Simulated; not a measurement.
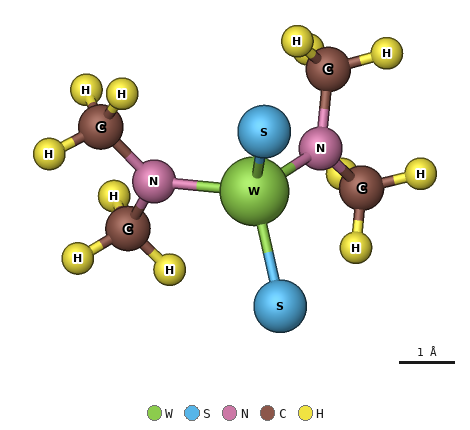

Figure 1. The input geometry (ball-and-stick view, seen at a tilt). Sticks mark near contacts. Bond lengths as drawn: C–H 1.10 to 1.12 Å, C–N 1.46 Å, N–W 1.96 Å and S–W 2.17 Å.

# Run report: C4H12N2S2W (charge +1), geometry relaxation (part 1 of 2)

- system: C4H12N2S2W (WS2(NMe2)2), charge +1, multiplicity 2
- method: UKS PBE-D4/def2-SVP

The geometry: PBE-D4/def2-SVP start. Figures and captions count atoms from 1; the log counts them from 0 in places.

## Output
```
Functional definition: PBE
  name "PBE"
  cite "Perdew, Burke & Ernzerhof, Phys. Rev. Lett. 77, 3865 (1996) doi:10.1103/PhysRevLett.77.3865"
  parent pbe
  parameter kappa = 0.804
  parameter beta = 0.06672455060314922
  exchange = pbe_x(kappa = kappa, mu = beta*pi^2/3)
  correlation = pbe_c(beta = beta)
these checks for a lower state are left out or cut short: stability, starts, cluster_reference, orbital_swaps, neighbouring_geometries, increment
2389 factors; their error is unknown
mean field evaluation 1: about -30750.6534 eV, gradient 8.3e1 eV
mean field evaluation 2: about -30367.3704 eV, gradient 2.6e2 eV
mean field evaluation 4: about -30733.0869 eV, gradient 1.1e2 eV
mean field evaluation 8: about -30787.1448 eV, gradient 6.6e0 eV
mean field evaluation 16: about -30787.2610 eV, gradient 2.9e-1 eV
mean field evaluation 32: about -30787.2613 eV, gradient 6.0e-6 eV
mean field -30787.26133108 eV, -1131.4109855618 hartree, gradient 6.0e-6 eV, S^2 0.761808; 0 other end points of the search recorded, 0 dependent functions left out
the calculation of the forces begins
reference -30787.26139564 eV, -1131.4109879343 hartree; 48, 47 occupied and 164, 165 virtual orbitals, 2389 factors
relax step   1: F+E_penalty+E_count = -30787.93906267 eV  Δ(F+E_penalty+E_count) = +0.000e0 eV  max|allowed force component| = 9.315e-1 eV/Å  Δτ_max = 0.0000 Å  (28 SCF iters, accepted)
these checks for a lower state are left out or cut short: stability, starts, cluster_reference, orbital_swaps, neighbouring_geometries, increment
2389 factors; their error is unknown
mean field -30787.32464710 eV, -1131.4133123828 hartree, gradient 1.1e-6 eV, S^2 0.762692; 0 other end points of the search recorded, 0 dependent functions left out
the calculation of the forces begins
reference -30787.32471209 eV, -1131.4133147711 hartree; 48, 47 occupied and 164, 165 virtual orbitals, 2389 factors
relax step   2: F+E_penalty+E_count = -30787.99745644 eV  Δ(F+E_penalty+E_count) = -5.839e-2 eV  max|allowed force component| = 2.191e-1 eV/Å  Δτ_max = 0.0848 Å  (41 SCF iters, accepted)
these checks for a lower state are left out or cut short: stability, starts, cluster_reference, orbital_swaps, neighbouring_geometries, increment
2389 factors; their error is unknown
mean field -30787.33173513 eV, -1131.4135728631 hartree, gradient 2.7e-6 eV, S^2 0.763276; 0 other end points of the search recorded, 0 dependent functions left out
the calculation of the forces begins
reference -30787.33180023 eV, -1131.4135752555 hartree; 48, 47 occupied and 164, 165 virtual orbitals, 2389 factors
relax step   3: F+E_penalty+E_count = -30788.00404343 eV  Δ(F+E_penalty+E_count) = -6.587e-3 eV  max|allowed force component| = 5.340e-2 eV/Å  Δτ_max = 0.0497 Å  (32 SCF iters, accepted)
these checks for a lower state are left out or cut short: stability, starts, cluster_reference, orbital_swaps, neighbouring_geometries, increment
2389 factors; their error is unknown
mean field -30787.33583675 eV, -1131.4137235948 hartree, gradient 2.8e-6 eV, S^2 0.763269; 0 other end points of the search recorded, 0 dependent functions left out
the calculation of the forces begins
reference -30787.33590202 eV, -1131.4137259935 hartree; 48, 47 occupied and 164, 165 virtual orbitals, 2389 factors
relax step   4: F+E_penalty+E_count = -30788.00778769 eV  Δ(F+E_penalty+E_count) = -3.744e-3 eV  max|allowed force component| = 2.378e-2 eV/Å  Δτ_max = 0.0707 Å  (32 SCF iters, accepted)
these checks for a lower state are left out or cut short: stability, starts, cluster_reference, orbital_swaps, neighbouring_geometries, increment
2389 factors; their error is unknown
mean field evaluation 64: about -30787.3360 eV, gradient 1.2e-3 eV
mean field -30787.33595142 eV, -1131.4137278090 hartree, gradient 1.4e-6 eV, S^2 0.763251; 0 other end points of the search recorded, 0 dependent functions left out
the calculation of the forces begins
reference -30787.33601685 eV, -1131.4137302133 hartree; 48, 47 occupied and 164, 165 virtual orbitals, 2389 factors
relax step   5: F+E_penalty+E_count = -30788.00837141 eV  Δ(F+E_penalty+E_count) = -5.837e-4 eV  max|allowed force component| = 1.187e-1 eV/Å  Δτ_max = 0.1062 Å  (33 SCF iters, accepted)
these checks for a lower state are left out or cut short: stability, starts, cluster_reference, orbital_swaps, neighbouring_geometries, increment
2389 factors; their error is unknown
mean field -30787.33804541 eV, -1131.4138047615 hartree, gradient 2.9e-6 eV, S^2 0.763347; 0 other end points of the search recorded, 0 dependent functions left out
the calculation of the forces begins
reference -30787.33811084 eV, -1131.4138071661 hartree; 48, 47 occupied and 164, 165 virtual orbitals, 2389 factors
relax step   6: F+E_penalty+E_count = -30788.00989471 eV  Δ(F+E_penalty+E_count) = -1.523e-3 eV  max|allowed force component| = 9.223e-3 eV/Å  Δτ_max = 0.0092 Å  (28 SCF iters, accepted)
```

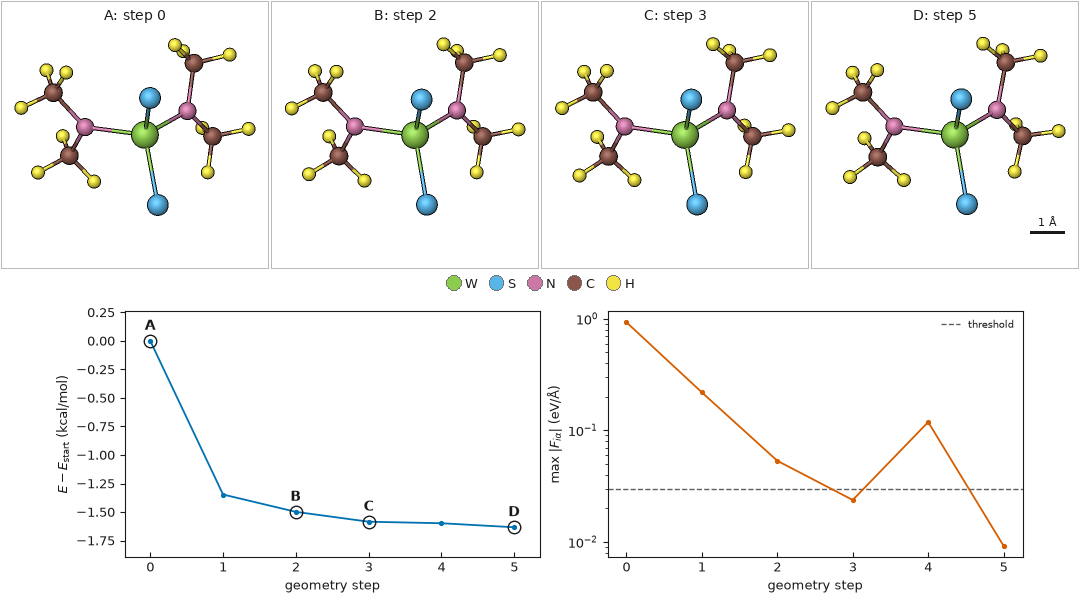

Figure 2. Frames of the relaxation (ball-and-stick view, seen at a tilt) above the curves, on which the letters mark them (the first geometry is step 0 here and step 1 in the log).

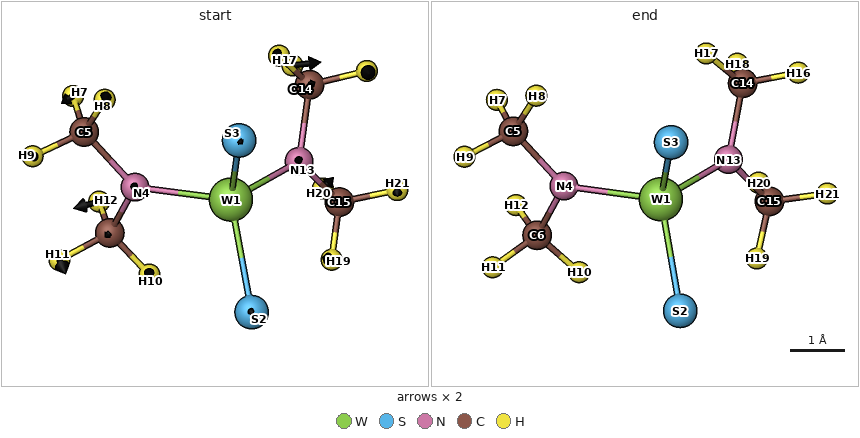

Figure 3. Before (left) and after (right) the relaxation, at one scale (ball-and-stick view, seen at a tilt). The black arrows give the displacements, magnified 2 times. Over 5 geometry steps the energy falls by 1.63 kcal/mol. The largest force component goes from 0.93 to 0.0092 eV/Å. H18 moves most after the best rigid fit: 0.28 Å. Largest moves by element: H 0.28 Å, C 0.07 Å, N 0.07 Å, S 0.05 Å, W 0.01 Å. Distances before and after: W1–N13 1.958 → 1.992 Å, W1–S2 2.167 → 2.151 Å. Among the angles that change: S2–W1–S3 112.9° → 110.5°, N4–W1–N13 108.4° → 106.2°, S2–W1–N13 108.5° → 110.6°. (Atoms are counted from 1 in the order of the input.)

```
Total energy: -30788.00996015 eV, -1131.4384971727 hartree
Atom 0 at     1.086640     0.004101     0.762320 Å, force     0.000054     0.002048    -0.000263 eV/Å
Atom 1 at     1.063770     0.070820     2.912108 Å, force     0.000204     0.000092    -0.002096 eV/Å
Atom 2 at     3.107473    -0.048093     0.032222 Å, force    -0.002175    -0.000138     0.001293 eV/Å
Atom 3 at     0.122755     1.594069     0.044090 Å, force    -0.004587    -0.000120     0.007270 eV/Å
Atom 4 at     0.556068     2.403979    -1.085427 Å, force    -0.005081     0.001407     0.001449 eV/Å
Atom 5 at    -1.093457     2.068869     0.694930 Å, force     0.007211    -0.002368    -0.007736 eV/Å
Atom 6 at    -0.251919     2.445893    -1.850385 Å, force     0.000356     0.000380    -0.001868 eV/Å
Atom 7 at     1.476830     2.000106    -1.539541 Å, force     0.003037     0.000223    -0.003719 eV/Å
Atom 8 at     0.740209     3.450176    -0.749587 Å, force     0.001582     0.000017     0.000632 eV/Å
Atom 9 at    -1.434339     1.366081     1.477472 Å, force    -0.003472     0.001183     0.006368 eV/Å
Atom 10 at    -0.906497     3.058542     1.170661 Å, force     0.003142     0.000565     0.002703 eV/Å
Atom 11 at    -1.898247     2.204925    -0.060335 Å, force    -0.002495    -0.000400    -0.001764 eV/Å
Atom 12 at     0.095334    -1.591757     0.101333 Å, force     0.003752    -0.003206    -0.006982 eV/Å
Atom 13 at     0.337016    -2.111147    -1.240549 Å, force    -0.004277     0.002426     0.009223 eV/Å
Atom 14 at    -0.858492    -2.366868     0.882657 Å, force     0.001094    -0.000040    -0.005344 eV/Å
Atom 15 at     0.840116    -3.102979    -1.177335 Å, force     0.003161    -0.000184     0.002221 eV/Å
Atom 16 at     0.981357    -1.430869    -1.827152 Å, force     0.004624    -0.001530    -0.005628 eV/Å
Atom 17 at    -0.630299    -2.257825    -1.769050 Å, force    -0.002391     0.000541    -0.002018 eV/Å
Atom 18 at    -1.002177    -1.932871     1.886901 Å, force    -0.002621    -0.000491     0.003839 eV/Å
Atom 19 at    -1.835075    -2.409498     0.349709 Å, force    -0.001834    -0.000352     0.001172 eV/Å
Atom 20 at    -0.497054    -3.415649     0.984956 Å, force     0.000716    -0.000053     0.001248 eV/Å
Dipole moment:    -1.151427    -0.000739    -0.811743 e Å
Checks for a lower state left out: stability, starts, cluster_reference, orbital_swaps, neighbouring_geometries, increment
```

## Trajectory as extended XYZ (Å, eV, eV/Å), 6 frames, from step=1 to step=6
```
21
Properties=species:S:1:pos:R:3:forces:R:3 step=1 energy=-30787.93906
W     1.0965    0.0059    0.7698    0.9315  -0.0162   0.6214
S     1.0274    0.0434    2.9358    0.1124   0.0486  -0.2573
S     3.1177   -0.0169   -0.0096   -0.2376  -0.0435   0.2035
N     0.1751    1.5874    0.0760   -0.5705   0.5159  -0.4205
C     0.5751    2.3948   -1.0686    0.3441   0.0343  -0.1848
C    -1.0929    2.0103    0.6593   -0.2434  -0.0612   0.2989
H    -0.1766    2.3284   -1.8904   -0.0413  -0.0121   0.1363
H     1.5538    2.0613   -1.4580   -0.0296   0.0132  -0.0064
H     0.6578    3.4681   -0.7771   -0.0765  -0.0781   0.0345
H    -1.3557    1.3844    1.5340   -0.0042   0.0179  -0.0071
H    -1.0317    3.0688    1.0050    0.0454  -0.0614  -0.0630
H    -1.9210    1.9398   -0.0845    0.1465   0.0500  -0.0393
N     0.1470   -1.5876    0.1444   -0.5900  -0.4928  -0.4045
C     0.3046   -2.0533   -1.2288    0.2215   0.0457  -0.3157
C    -0.8324   -2.3581    0.8992   -0.0676  -0.0308   0.3848
H     0.6279   -3.1205   -1.2451   -0.0424   0.0634   0.0571
H     1.0703   -1.4590   -1.7634   -0.0111  -0.0192  -0.0025
H    -0.6554   -1.9781   -1.7917    0.0043  -0.0457   0.1541
H    -0.8913   -1.9992    1.9425   -0.0171  -0.0135  -0.0259
H    -1.8458   -2.2828    0.4388    0.1163   0.0087  -0.0810
H    -0.5505   -3.4371    0.9123    0.0091   0.0767  -0.0824
21
Properties=species:S:1:pos:R:3:forces:R:3 step=2 energy=-30787.99746
W     1.1167    0.0055    0.7832    0.1684  -0.0128   0.1477
S     1.1061    0.0750    2.9366   -0.0401   0.0028  -0.0522
S     3.1439   -0.0461    0.0637   -0.0391  -0.0041  -0.0297
N     0.1441    1.5725    0.0522   -0.1029   0.2191  -0.0654
C     0.5729    2.3922   -1.0746    0.0512  -0.0263  -0.0300
C    -1.1067    2.0137    0.6636   -0.0581  -0.0240   0.0358
H    -0.1908    2.3535   -1.8855   -0.0031   0.0073   0.0372
H     1.5445    2.0512   -1.4735   -0.0230  -0.0105   0.0123
H     0.6605    3.4562   -0.7562   -0.0144  -0.0229   0.0011
H    -1.3914    1.3712    1.5192    0.0201   0.0044  -0.0413
H    -1.0021    3.0603    1.0324    0.0091  -0.0443  -0.0153
H    -1.9261    2.0023   -0.0926    0.0744   0.0192   0.0263
N     0.1110   -1.5703    0.1195   -0.0806  -0.2129  -0.0714
C     0.3040   -2.0582   -1.2438    0.0105   0.0200  -0.0649
C    -0.8408   -2.3544    0.8980   -0.0163   0.0267   0.0541
H     0.6661   -3.1124   -1.2234   -0.0110   0.0517   0.0115
H     1.0436   -1.4462   -1.7947   -0.0349  -0.0030   0.0302
H    -0.6662   -2.0458   -1.7941    0.0530  -0.0192   0.0664
H    -0.9113   -1.9861    1.9368    0.0039   0.0106  -0.0260
H    -1.8486   -2.3100    0.4238    0.0361  -0.0078  -0.0137
H    -0.5295   -3.4240    0.9093   -0.0032   0.0258  -0.0127
```

The PBE-D4/def2-SVP relaxation behind this (21 atoms in its input) took 24 s of wall time on one NVIDIA H100 GPU, with 2 threads of AMD EPYC 7R13. The command was `dft run in.yaml --threads 2 --pin off --events-out ev --progress --plain --max-ram 20480MiB --backend cuda --devices 0, --max-vram 18GiB`. The host and GPU were shared, and the program was a development build.
